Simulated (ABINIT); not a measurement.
# LiTaO3 (R3c): G0W0 with ABINIT, start to end, part 3 of 3

How does a plane-wave GW calculation on LiTaO3 (R3c) run from the first input to the gap?

ABINIT 10.8.3; PBE and many-body steps on it, plane waves. Known limits of the many-body steps: not at the basis limit; no spin-orbit coupling; coarse k mesh.

So far. Step 4 (Empty states on the mesh, 2×2×2 mesh, 217 bands): On this mesh the gap is 3.950 eV. Step 5 (Screening, 2×2×2 mesh, 199 bands, screening to 106.1 eV): Local fields lower ε∞ by 8 %. On a Γ-centred mesh this coarse the value itself is usually too large, while a short band sum pulls it down.

## 6. Self-energy, 2×2×2 mesh, 199 bands, screening to 106.1 eV

The self-energy is evaluated for the states that the input lists, and the levels follow from it, in one-shot runs by the linearised quasiparticle equation.

This step: G0W0 on PBE, plane waves, norm-conserving pseudopotentials.

run.abi reads:

```
acell 3*1.0 Angstrom
rprim 
  2.576999999999 1.487831643701 4.594333333300
  -2.576999999999 1.487831643701 4.594333333300
  -0.000000000000 -2.975663287402 4.594333333300
ntypat 3
znucl 3 73 8
natom 10
typat 1 1 2 2 3 3 3 3 3 3
xred 
  0.280800000000 0.280800000000 0.280800000000
  0.780800000000 0.780800000000 0.780800000000
  0.000900000000 0.000900000000 0.000900000000
  0.500900000000 0.500900000000 0.500900000000
  0.119270000000 0.363700000000 0.726430000000
  0.726430000000 0.119270000000 0.363700000000
  0.363700000000 0.726430000000 0.119270000000
  0.226430000000 0.863700000000 0.619270000000
  0.863700000000 0.619270000000 0.226430000000
  0.619270000000 0.226430000000 0.863700000000
pp_dirpath "pseudos"
pseudos "Li.upf, Ta.upf, O.upf"
ecut 36
ngkpt 2 2 2
nshiftk 1
shiftk 0 0 0
kptopt 1
chksymbreak 0
istwfk *1
occopt 1
irdwfk 1
optdriver 4
nband 199
gwcalctyp 0
ecutsigx 36
symsigma 1
nkptgw 4
kptgw 
  0.0000000000 0.0000000000 0.0000000000
  0.5000000000 0.0000000000 0.0000000000
  0.5000000000 0.5000000000 0.0000000000
  0.5000000000 0.5000000000 0.5000000000
bdgw 
  17 40
  17 40
  17 40
  17 40
ecuteps 3.9
irdscr 1
ppmodel 1
indata_prefix "in"
outdata_prefix "out"
tmpdata_prefix "tmp"
```

Started as:

```sh
$ OMP_NUM_THREADS=1 mpirun -n 4 abinit run.abi > log
```

Numbers of over 12 decimals in the logs are rounded to 6 here.

Output:

```text
.Version 10.8.3 of ABINIT. v10.8.2 released Aug 2026.

 Symmetries : space group R3 c (#161); Bravais hR (rhombohedral)
[... echo of the input left out ...]
== DATASET  1 ==================================================================
-   mpi_nproc: 4, omp_nthreads: 1 (-1 if OMP is not activated)

--- !DatasetInfo
iteration_state: {dtset: 1, }
dimensions: {natom: 10, nkpt: 4, mband: 199, nsppol: 1, nspinor: 1, nspden: 1, mpw: 7372, }
cutoff_energies: {ecut:  36.0, pawecutdg:  -1.0, }
electrons: {nelect:   6.80000000E+01, charge:   0.00000000E+00, occopt:   1.00000000E+00, tsmear:   1.00000000E-02, }

 SIGMA: Calculation of the GW corrections

 Based on a program developped by R.W. Godby, V. Olevano, G. Onida, and L. Reining.
 Incorporated in ABINIT by V. Olevano, G.-M. Rignanese, and M. Torrent.
.Using double precision arithmetic ; gwpc =  8

[... cell and pseudopotentials left out ...]
--------------------------------------------------------------------------------

 ==== K-mesh for the wavefunctions ====
 Number of points in the irreducible wedge :     4
[... list of points left out ...]
 Together with  6 symmetry operations and time-reversal symmetry
 yields     8 points in the full Brillouin Zone.

 ==== Q-mesh for screening function ====
 Number of points in the irreducible wedge :     4
[... list of points left out ...]
 Together with  6 symmetry operations and time-reversal symmetry
 yields     8 points in the full Brillouin Zone.

 vcoul_init : cutoff-mode = AUXILIARY_FUNCTION
 q-points for optical limit:   1
     1)      0.000010    0.000020    0.000030
 setmesh: FFT mesh size selected  =    60x   60x   60
          total number of points  =       216000

 Number of electrons calculated from density =   68.0000; Expected =   68.0000
 average of density, n =  0.095339
 r_s =    1.3579
 omega_plasma =   29.7845 [eV]

 === KS Band Gaps ===
  >>>> For spin  1
   Minimum direct gap =   3.9498 [eV], located at k-point      :   0.0000  0.0000  0.0000
   Fundamental gap    =   3.9498 [eV], Top of valence bands at :   0.0000  0.0000  0.0000
                                       Bottom of conduction at :   0.0000  0.0000  0.0000
 SIGMA fundamental parameters:
 PLASMON POLE MODEL  1
 number of plane-waves for SigmaX                 7325
 number of plane-waves for SigmaC and W            277
 number of plane-waves for wavefunctions          7325
 number of bands                                   199
 number of independent spin polarizations            1
 number of spinorial components                      1
 number of k-points in IBZ                           4
 number of q-points in IBZ                           4
 number of symmetry operations                       6
 number of k-points in BZ                            8
 number of q-points in BZ                            8
 number of frequencies for dSigma/dE                 9
 frequency step for dSigma/dE [eV]                0.25
 number of omega for Sigma on real axis              0
 max omega for Sigma on real axis  [eV]           0.00
 zcut for avoiding poles [eV]                     0.10

 EPSILON^-1 parameters (SCR file):
 dimension of the eps^-1 matrix on file            277
 dimension of the eps^-1 matrix used               277
 number of plane-waves for wavefunctions          7325
 number of bands                                   199
 number of q-points in IBZ                           4
 number of frequencies                               2
 number of real frequencies                          1
 number of imag frequencies                          1

 matrix elements of self-energy operator (all in [eV])

 Perturbative Calculation

--- !SelfEnergy_ee
iteration_state: {dtset: 1, }
kpoint     : [   0.000,    0.000,    0.000, ]
spin       : 1
KS_gap     :    3.950
QP_gap     :    5.548
Delta_QP_KS:    1.598
data: !SigmaeeData |
     Band     E0 <VxcDFT>   SigX SigC(E0)      Z dSigC/dE  Sig(E)    E-E0       E
       17  -0.400 -16.963 -22.591   4.962   0.778  -0.286 -17.480  -0.518  -0.918
       18  -0.344 -18.343 -23.587   4.865   0.781  -0.280 -18.640  -0.296  -0.640
       19  -0.344 -18.343 -23.587   4.865   0.781  -0.280 -18.640  -0.296  -0.640
       20   0.030 -16.342 -21.676   4.662   0.792  -0.262 -16.874  -0.532  -0.502
       21   0.030 -16.342 -21.676   4.662   0.792  -0.262 -16.874  -0.532  -0.502
       22   0.316 -16.644 -22.039   4.701   0.799  -0.252 -17.199  -0.555  -0.238
       23   2.010 -18.101 -23.181   4.611   0.791  -0.265 -18.471  -0.370   1.639
       24   2.010 -18.101 -23.181   4.611   0.791  -0.265 -18.471  -0.370   1.639
       25   2.184 -18.475 -23.352   4.516   0.792  -0.263 -18.760  -0.286   1.898
       26   3.014 -18.272 -23.249   4.632   0.787  -0.270 -18.544  -0.272   2.742
[...]
--- !SelfEnergy_ee
iteration_state: {dtset: 1, }
kpoint     : [   0.500,    0.000,    0.000, ]
spin       : 1
KS_gap     :    4.948
QP_gap     :    6.666
Delta_QP_KS:    1.718
data: !SigmaeeData |
     Band     E0 <VxcDFT>   SigX SigC(E0)      Z dSigC/dE  Sig(E)    E-E0       E
[...]
--- !SelfEnergy_ee
iteration_state: {dtset: 1, }
kpoint     : [   0.500,    0.500,    0.000, ]
spin       : 1
KS_gap     :    4.242
QP_gap     :    5.895
Delta_QP_KS:    1.653
data: !SigmaeeData |
     Band     E0 <VxcDFT>   SigX SigC(E0)      Z dSigC/dE  Sig(E)    E-E0       E
[...]
--- !SelfEnergy_ee
iteration_state: {dtset: 1, }
kpoint     : [   0.500,    0.500,    0.500, ]
spin       : 1
KS_gap     :    5.580
QP_gap     :    7.318
Delta_QP_KS:    1.738
data: !SigmaeeData |
     Band     E0 <VxcDFT>   SigX SigC(E0)      Z dSigC/dE  Sig(E)    E-E0       E
[...]
36   9.595 -16.352 -10.148  -4.154   0.830  -0.205 -14.651   1.701  11.296
       37   9.877 -17.473 -11.164  -4.028   0.823  -0.215 -15.596   1.877  11.754
       38   9.877 -17.473 -11.164  -4.028   0.823  -0.215 -15.596   1.877  11.754
       39   9.877 -17.473 -11.164  -4.028   0.823  -0.215 -15.596   1.877  11.754
       40   9.877 -17.473 -11.164  -4.028   0.823  -0.215 -15.596   1.877  11.754

 New Fermi energy :        2.604568E-01 Ha ,    7.087392E+00 eV

 === QP Band Gaps ===
  >>>> For spin  1
   Minimum direct gap =   5.5482 [eV], located at k-point      :   0.0000  0.0000  0.0000
   Fundamental gap    =   5.5482 [eV], Top of valence bands at :   0.0000  0.0000  0.0000
                                       Bottom of conduction at :   0.0000  0.0000  0.0000

== END DATASET(S) ==============================================================
================================================================================

 -outvars: echo values of variables after computation  --------
           etotal      0.0000000000E+00
            nband         199
             nkpt           4
          spgroup         161
 [... the other variables as echoed above ...]

 Calculation completed.
```

Wall time 1.9 min (4 MPI ranks of Arm Neoverse V1, shared host); peak memory 2.4 GiB; 7.6 min of CPU time.

This step gave:

| Quantity | Value |
| --- | --- |
| G0W0 gap on the mesh | 5.548 eV |
| starting gap on the mesh | 3.950 eV |
| k of the valence top | 0, 0, 0 |
| k of the conduction bottom | 0, 0, 0 |
| Z at the valence top | 0.788 |
| Z at the conduction bottom | 0.836 |
| least direct G0W0 gap on the computed points | 5.548 eV |

The gap on the mesh goes from 3.95 eV to 5.55 eV, a correction of +1.60 eV. The start differs from the 3.93 eV found before because the two sample other k points.

Limits: finite bands, cutoff and mesh; no spin-orbit coupling; coarse k mesh. v1 is the top filled band, c1 the lowest empty one. Levels before and after the correction, in eV, zero at the valence-band top of each column:

|  | conduction bottom | valence top |
| --- | --- | --- |
| Kohn-Sham | 3.95 | 0.00 |
| G0W0 | 5.55 | 0.00 |

|  | level | energy (eV) |
| --- | --- | --- |
| Kohn-Sham | Γ v4 | -0.467 |
| Kohn-Sham | Γ v3 | -0.351 |
| Kohn-Sham | Γ v2-v1 | 0.000 |
| Kohn-Sham | Γ c1-c2 | 3.950 |
| Kohn-Sham | Γ c3 | 4.289 |
| Kohn-Sham | Γ c4 | 5.980 |
| G0W0 | Γ v4 | -0.521 |
| G0W0 | Γ v3 | -0.373 |
| G0W0 | Γ v2-v1 | 0.000 |
| G0W0 | Γ c1-c2 | 5.548 |
| G0W0 | Γ c3 | 5.885 |
| G0W0 | Γ c4 | 7.913 |

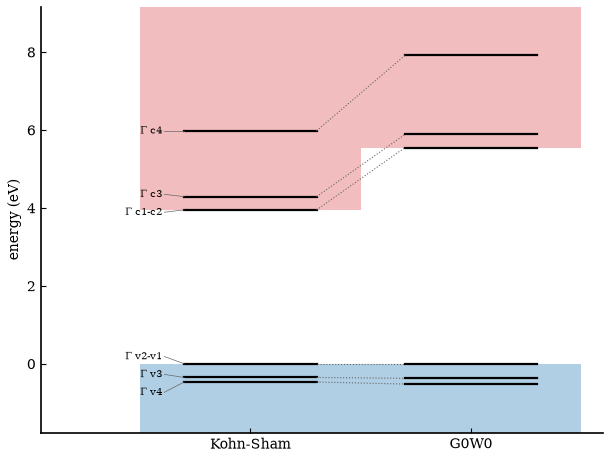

Levels before and after the correction. Shaded: valence and conduction bands.

## 7. Where the time went

Times are wall times on 4 MPI ranks of Arm Neoverse V1, shared host, good to a factor of about two.

| step | time | share | memory (GiB) |
| --- | --- | --- | --- |
| ground state | 3.3 min | 36 % | 0.66 |
| bands along the symmetry lines | 69 s | 12 % | 0.52 |
| empty states on the mesh | 89 s | 16 % | 0.5 |
| screening | 83 s | 15 % | 2.1 |
| self-energy | 1.9 min | 21 % | 2.4 |

## 8. Results

* PBE gap: 3.93 eV, indirect (only 20 meV under the direct gap)
* G0W0 gap on the mesh: 5.55 eV
* G0W0 gap over the zone (rigid shift): 5.53 eV
* GW settings: 2×2×2 mesh, 199 bands, screening to 106.1 eV, Godby-Needs plasmon pole
* known limits: not at the basis limit; no spin-orbit coupling; coarse k mesh

What this shows: G0W0 moves the gap on the mesh from 3.95 eV to 5.55 eV (+1.60 eV), with Z of 0.79 and 0.84 at the edges. The mesh misses the band edges by 0.02 eV in all; a rigid shift gives 5.53 eV for the zone. Local fields lower the RPA ε∞ on this mesh from 5.48 to 5.06; a Γ-centred mesh this coarse tends to raise both, most where the direct gap is narrow, while a short band sum lowers them. The dearest step here is «ground state». Bands and cutoff are finite, so the gap is not at the basis limit. The miss can reach some tenths of an eV and take either sign; the mesh is an error of its own. The 2×2×2 mesh is coarse for this cell, which bears on the long-range parts of exchange and screening. The many-body steps are scalar-relativistic: spin-orbit coupling is not in them.

[Paths, hosts, dates, memory and timing lines, banners, echoed tables and standing remarks are left out of the program output.]

[Logs are printed without paths, hosts, clocks, repeated set-up lines and the standing remarks that a program may print on its own settings, such as how far it seeks lower states.]

[Runs of the session that timed out or met a known fault of the program may be left out.]

[Hosts, paths, dates, database ids (printed as entryN), source tags and the programs' standing remarks are cut or masked in the printed files.]

[G0W0 gaps are taken among the corrected bands and points alone; a level outside them can change the order at an edge.]

[Where the unnamed code stands beside ABINIT at settings called matched, ABINIT's density can come from a denser mesh and the files from another edition; pairs whose starting gaps differed by over 0.03 eV were left out, so agreement reads better than it is.]
